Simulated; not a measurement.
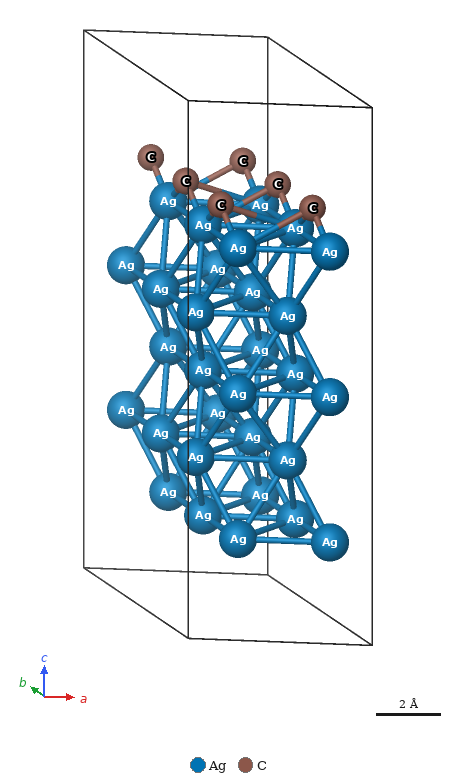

**Figure 1.** The structure (ball-and-stick view of the 2 × 3 repeat of the cell, with the vacuum cut short, seen slightly off an axis). An atom can appear more than once, as a periodic image.

## Single-point calculation of Ag₅C (part 1 of 2)

- system: Ag₅C (slab, 6 atoms in the cell)
- method: DFT r2SCAN, scalar-relativistic, plane waves, PAW, no spin polarisation

The structure derives from an entry of the Crystallography Open Database. It belongs to a series of runs on one base structure; here: C lifted by -0.55 A from its best place. Figures and captions count atoms from 1; the log counts them from 0 in places.

**Input file**
```yaml
crystal:
  lattice:
    - [2.9036957655, 0.0, 0.0]
    - [-1.4518478828, 2.5146742978, 0.0]
    - [0.0, 0.0, 28.4956926574]
  atoms:
    - { symbol: Ag, position: [0.6666666667, 0.3333333333, 0.2982906961] }
    - { symbol: Ag, position: [0.3333333333, 0.6666666667, 0.3815988366] }
    - { symbol: Ag, position: [0.6666666667, 0.3333333333, 0.4641751603] }
    - { symbol: Ag, position: [0.3333333333, 0.6666666667, 0.5467483729] }
    - { symbol: Ag, position: [0.6666666667, 0.3333333333, 0.6303000642] }
    - { symbol: C, position: [0.6666666667, 0.8333333333, 0.6666916929] }
basis:
  ecutwfc: 500
kpoints:
  mp_grid: { grid: [12, 12, 1] }
hamiltonian:
  xc: r2scan
scf:
  occupations: { method: gaussian, width: 0.1 }
output:
  forces: true
  stress: true
  eigenvalues: true
  write_density: true
  write_potential: true
  elf: true
  volumetric_format: npy
efield:
  axis: 3
  dipole_correction: true
  ramp_width: 0.04
```

Run as:
```bash
dft run input.yaml --threads 4 --pin off --max-ram 10240MiB --backend cpu --events-out ev --progress --plain --runs-dir out
```

**Log**
```
Engine: dft, aarch64-unknown-linux-gnu
Pseudopotentials: kind: paw
Pseudopotential: Ag, paw, valence charge 19, recommended cutoff 500 eV (meta_gga), Ag.paw
Pseudopotential: C, paw, valence charge 4, recommended cutoff 500 eV (meta_gga), C.paw
Functional definition: r2SCAN
  parameter k0 = 0.174
  parameter k1 = 0.065
  parameter a1 = 4.9479
  exchange = r2scan_x(k0 = k0, k1 = k1, a1 = a1)
  correlation = r2scan_c
Crystal: 6 atoms, lattice volume = 208.071 Å³
Basis set: ecut = 500 eV, 5275 PW (Γ), exchange–correlation on 96×96×864 points (64 copies of the dense FFT grid, shifted against one another)
Bands: 60, of which v1, the nominal top of the filled ones, is band 50 counted from 1 (49 counted from 0)
Symmetry: 2 space group operations
Space group: Cm (ITA 8), of the structure as read, at distance tolerance 5.9e-5 Å
k-points: 43 of 144 (time reversal used)
Non-local potential: Ag, projectors of the file, l = 0: 3, l = 1: 2, l = 2: 2, l = 3: 1
Non-local potential: C, projectors of the file, l = 0: 2, l = 1: 2, l = 2: 1
PAW form: soft (Blöchl's): semilocal exchange-correlation on the pseudo side does not see the compensation charge
PAW frozen core: Ag, regenerated for the run's functional (the file was generated under x = pbe(κ = 0.804, μ = 0.2195149727645171), c = pbe(β = 0.06672455060314922))
PAW frozen core: C, regenerated for the run's functional (the file was generated under x = pbe(κ = 0.804, μ = 0.2195149727645171), c = pbe(β = 0.06672455060314922))
PAW one-centre angular grid: Ag, 590 points (default); XC on 160 Gauss nodes
PAW one-centre angular grid: C, 302 points (default); XC on 239 of its mesh's 2573 points in the sphere
Initial density: superposition of atomic densities (neutral atoms: chi_scale 0, normalization atom), corrected by the library's trained network
Initial wavefunctions: pseudopotential atomic-orbital guess
Functional: x = r2scan, c = r2scan; τ floored in thin density (d = 2e-4 eV/Å³)
SCF iter   1: F=—  HF=-38264.061554 eV  |F-HF|=—  |Δ(HF+E_count)|=         —  Δρ=1.29e-2  dr2=1.09e1  dr2_τ=1.45e-1  ethr=1.77e-3  p=0.004 e·Å  D=3.51e-3 V/Å  ΔV_dip=-0.10 eV  dr2_dipole=6.77e0  V_vac-E_F(+/−)=4.96/5.06 eV  ⟨swp⟩=9.1  Hψ=11243  notcnv=0  defer=53
efield: sawtooth ramp at fractional position 0.9625 (placed from the atoms, in the widest stretch of the axis that holds none; the zero of the levels goes with the place), width 0.0400; the density the first Hamiltonian is built on has a dipole p = 0.004 e·Å; the dipole correction subtracts the counter field D = 3.51e-3 V/Å, which shifts the + side's vacuum level by -0.10 eV against the − side's; the planar-averaged density in the ramp window peaks in size at 1.9e-5 e/Å³
preconditioner: auto → LDOS  [metal: Δε(μ)=0.005 eV  Ē_g=10.257 eV  σ=0.100 eV  W_gap=0.03  n_scr=20 (ndim 8)  ℏωp=19.8 eV  f_vac=0.528  D(μ)=3.46/eV (n_scr^D=14)  β→1.0]
SCF iter   2: F=—  HF=-38263.865963 eV  |F-HF|=—  |Δ(HF+E_count)|=   1.96e-1  Δρ=9.26e-3  dr2=8.64e-1  dr2_τ=1.21e-2  ethr=1.77e-3  p=-0.052 e·Å  D=-4.55e-2 V/Å  ΔV_dip=1.30 eV  dr2_dipole=3.34e-1  V_vac-E_F(+/−)=5.82/4.53 eV  ⟨swp⟩=3.0  Hψ=3983  notcnv=0  defer=165
SCF iter   3: F=—  HF=-38263.855851 eV  |F-HF|=—  |Δ(HF+E_count)|=   1.01e-2  Δρ=7.24e-3  dr2=1.69e-1  dr2_τ=7.28e-3  ethr=8.73e-4  p=-0.060 e·Å  D=-5.24e-2 V/Å  ΔV_dip=1.49 eV  dr2_dipole=4.48e-2  V_vac-E_F(+/−)=5.96/4.47 eV  ⟨swp⟩=2.0  Hψ=3720  notcnv=0  defer=165
SCF iter   4: F=—  HF=-38263.827927 eV  |F-HF|=—  |Δ(HF+E_count)|=   2.79e-2  Δρ=9.53e-4  dr2=4.80e-3  dr2_τ=1.80e-4  ethr=1.70e-4  p=-0.066 e·Å  D=-5.75e-2 V/Å  ΔV_dip=1.64 eV  dr2_dipole=8.65e-4  V_vac-E_F(+/−)=6.02/4.39 eV  ⟨swp⟩=2.0  Hψ=4264  notcnv=0  defer=169
SCF iter   5: F=—  HF=-38263.828113 eV  |F-HF|=—  |Δ(HF+E_count)|=   1.86e-4  Δρ=2.96e-4  dr2=7.20e-4  dr2_τ=1.29e-5  ethr=4.84e-6  p=-0.065 e·Å  D=-5.67e-2 V/Å  ΔV_dip=1.62 eV  dr2_dipole=1.13e-4  V_vac-E_F(+/−)=6.03/4.41 eV  ⟨swp⟩=2.3  Hψ=3655  notcnv=0  defer=169
SCF iter   6: F=—  HF=-38263.828163 eV  |F-HF|=—  |Δ(HF+E_count)|=   5.01e-5  Δρ=1.01e-4  dr2=7.56e-5  dr2_τ=1.69e-6  ethr=7.28e-7  p=-0.066 e·Å  D=-5.70e-2 V/Å  ΔV_dip=1.62 eV  dr2_dipole=1.18e-5  V_vac-E_F(+/−)=6.03/4.41 eV  ⟨swp⟩=2.1  Hψ=3570  notcnv=0  defer=169
SCF iter   7: F=—  HF=-38263.828176 eV  |F-HF|=—  |Δ(HF+E_count)|=   1.30e-5  Δρ=4.29e-5  dr2=1.81e-5  dr2_τ=2.57e-7  ethr=7.64e-8  p=-0.066 e·Å  D=-5.72e-2 V/Å  ΔV_dip=1.63 eV  dr2_dipole=9.43e-6  V_vac-E_F(+/−)=6.04/4.41 eV  ⟨swp⟩=2.0  Hψ=3609  notcnv=0  defer=169
SCF iter   8: F=—  HF=-38263.828178 eV  |F-HF|=—  |Δ(HF+E_count)|=   1.62e-6  Δρ=1.64e-5  dr2=1.21e-6  dr2_τ=3.24e-8  ethr=1.83e-8  p=-0.066 e·Å  D=-5.72e-2 V/Å  ΔV_dip=1.63 eV  dr2_dipole=3.96e-7  V_vac-E_F(+/−)=6.04/4.41 eV  ⟨swp⟩=2.2  Hψ=3443  notcnv=0  defer=169
SCF iter   9: F=—  HF=-38263.828178 eV  |F-HF|=—  |Δ(HF+E_count)|=   1.79e-7  Δρ=6.83e-6  dr2=1.25e-7  dr2_τ=5.81e-9  ethr=1.22e-9  p=-0.066 e·Å  D=-5.72e-2 V/Å  ΔV_dip=1.63 eV  dr2_dipole=1.50e-8  V_vac-E_F(+/−)=6.04/4.41 eV  ⟨swp⟩=2.0  Hψ=3557  notcnv=0  defer=169
SCF iter  10: F=-38263.828178 eV  HF=-38263.828178 eV  |F-HF|=2.63e-8  |Δ(HF+E_count)|=   7.06e-8  Δρ=3.49e-6  dr2=4.61e-8  dr2_τ=7.20e-10  ethr=1.01e-10  p=-0.066 e·Å  D=-5.72e-2 V/Å  ΔV_dip=1.63 eV  dr2_dipole=1.15e-8  V_vac-E_F(+/−)=6.04/4.41 eV  ⟨swp⟩=21.0  Hψ=21549  notcnv=0
SCF 1 converged in 10 iterations: F = -38263.828178 eV  dr2 = 4.61e-8
  greatest PAW one-centre occupation: 1.001 electrons in one spin orbital (limit 2), on the Ag atom at site 0 (counted from 0), in its partial waves of l = 1
```

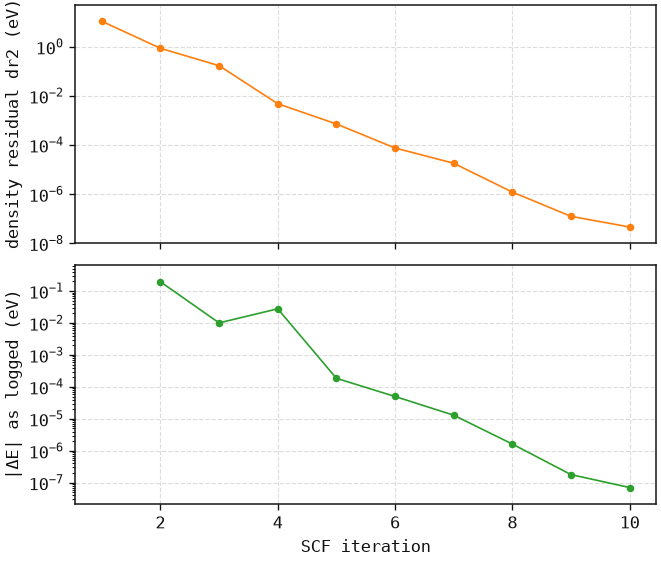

**Figure 2.** Convergence of the self-consistent field: density residual dr2 and size of the energy change against the SCF iteration. The residual falls at every step.

```
WARN: The output density's exchange-correlation potential varies sharply where the density is thin. Do not read a vacuum level from v_tot or v_xc, or from such a field of the output density. On a cell that repeats whose density bears no net charge and no dipole along the vacuum's axis use v_es (v_loc + v_h of the components); under efield.dipole_correction with no amplitude use v_es + v_field, which holds any external_charges[].barrier, or the levels of the report's work_function block, which leave it out; under a non-zero efield.amplitude the vacuum is tilted and has no level; on a cell that repeats and bears such a dipole with no correction it is tilted too, and efield.dipole_correction with no amplitude gives each side of its ramp a level where efield: is served; in a cell that repeats whose density bears a net charge (total_charge, or a fill off its count) it is curved and has none; of a slab under crystal.periodic whose density bears no net charge use v_es, which has a level on each side, short of where the two are joined; of another it falls or rises all the way out and has none; of a slab beside external_charges read slab_vacuum_level instead, which it has where they leave it neutral. The grid or the basis barely resolves most such structure, and the values can differ between equally converged runs; as a rule a tighter scf.convergence.dr2_threshold does not remove it. Where the density itself ripples (under the LDA too) a higher basis.ecutwfc lessens it. The files hold the spikes' plane waves up to the density's cutoff. Files: v_tot_of_output_density and the like, and their columns of v_z.tsv (output.write_potential); v_xc_of_output_density and the like, and their columns of v_comp_z.tsv (output.write_potential_components). Measured: with its Gaussian average of σ = 0.25 Å subtracted twice, the exchange-correlation potential is over 0.1 eV at 7232 of the grid points where the equally averaged density (valence and model cores) is under 1e-3 e/Å³, and 0.763 eV at the most among them, at an averaged density of 4.3e-9 e/Å³. The input density's (outcome.potential() and, of a run that writes arrays, v_tot and v_xc) is over 0.1 eV, so measured, at 594 points of its own thin density, 0.401 eV at the most. See output.write_potential in the manual, Limitations
SCF converged after 10 iterations
Free energy (F): -38263.828178 eV
Harris-Foulkes:  -38263.828178 eV  (|F-HF|=2.63e-8)
Internal energy: -38263.814881 eV  (E = F + TS)
E sigma→0 (E₀):  -38263.821530 eV
Entropy (-TS):   -0.013297 eV (-2.216 meV/atom)
Fermi energy:    4.665078 eV
Dipole field:    D = -0.057057 V/Å  (p = -0.065608 e·Å, saw-weighted, corrected)
Work function:   Φ+ = 6.0407 eV   Φ− = 4.4149 eV
Levels:          The Fermi level and band energies are counted from a zero that moves with the ramp; work functions are not
--- Per-component energies (eV) ---
  E_band       = -2538.591499
  E_kinetic    = 2726.374767
  E_local      = -202992.947904  (includes V_loc(G=0)·N_el)
  E_nonlocal   = 432.081866
  E_hartree    = 100357.833875
  E_xc         = -939.400422
  E_vxc        = -1380.640437  (∫ρ·V_xc dr)
  E_paw        = -19708.444591  (= ΣΔE_a)
  E_vpaw       = -2136.306769  (= ΣTr[D̂ρ^β])
  E_aug_tail   = 0.000301  (compensation charges beyond the density's cutoff)
  E_vtau       = 98.795711  (kinetic-family band-sum trace: ∫τ·v_τ [+ j·A + Jᵃ·Aᵃ] dr)
  E_efield     = 0.001872  (sawtooth field / dipole correction)
  E_vefield    = -1.620029  (∫n·V_field dr)
  E_ewald      = 81863.256682
  E_core_change = -2.571327  (= ΣΔE_core)
  E_smearing   = -0.013297  (= −TS)
  E_closure    = -0.000000  (closes the sum)
  Σ components = -38263.828178   (vs F -38263.828178, Δ=0.00e0)
--- Forces (eV/Å), atoms counted from 1 ---
  atom   1  Ag     0.00133607     0.00077138     0.02792600
  atom   2  Ag    -0.00142682    -0.00082377    -0.01524832
  atom   3  Ag    -0.00101335    -0.00058506     0.00278982
  atom   4  Ag     0.00069460     0.00040103    -0.32455342
  atom   5  Ag    -0.05259625    -0.03036646    -5.25934276
  atom   6  C      0.05301007     0.03060538     5.56852767
  max |Σ_I F_I| component: 9.90e-5 eV/Å
```

The r2SCAN single point behind this (6 atoms in its input) took 29 s of wall time on 4 threads of Arm Neoverse V2, with a peak memory of 1.2 GiB. The host was shared with other jobs. The program was a development build.
